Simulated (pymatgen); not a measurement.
# CH₃Br seen with X-rays and with neutrons

CH₃Br (space group Cmc2₁, No. 36), a = 6.993 Å, b = 5.572 Å and c = 8.082 Å (computed by DFT). The two patterns below are simulations from the same structure, for Cu Kα₁ radiation (1.5406 Å) and neutrons of 1.1545 Å (without magnetic scattering). The axis Q = 4π sin θ/λ doesn’t depend on the wavelength, so lines of the same planes stand at the same place.

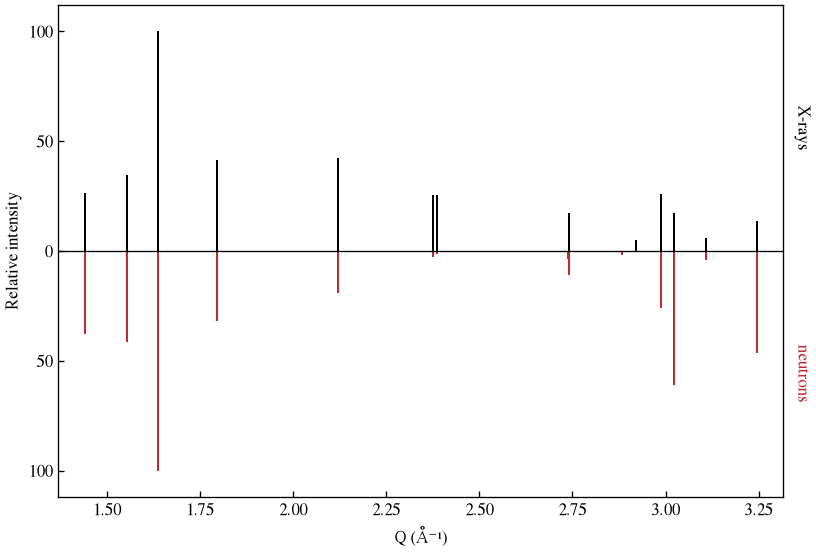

(111), at d = 3.836 Å, is the strongest line with both in the range shown. (311) goes from 17 % with X-rays to 61 % with neutrons. X-rays scatter from electrons, so Br with 35 of them outweighs H with 1, and the atoms' scattering falls off towards high Q. Neutrons scatter from nuclei, without such a fall-off, and with scattering lengths that have nothing to do with the number of electrons: 6.8 fm for Br, 6.6 fm for C and −3.7 fm for H. The negative sign of H means a phase opposite to that of the other nuclei. The X-ray pattern was computed with the atoms at rest, the neutron pattern with B factors of 0.9 to 1.7 Å². Both patterns are scaled to their strongest line in the range shown; lines under about 0.5 % are missing. The structure is taken as given: this run doesn't tell whether it is the form that the compound takes at room conditions.

Run times and hardware (pymatgen, H3CBr), all on 1 thread of Arm Neoverse V1, shared host:

| run | wall time |
| --- | --- |
| X-ray powder pattern | 1.9 s |
| neutron powder pattern | 1.9 s |
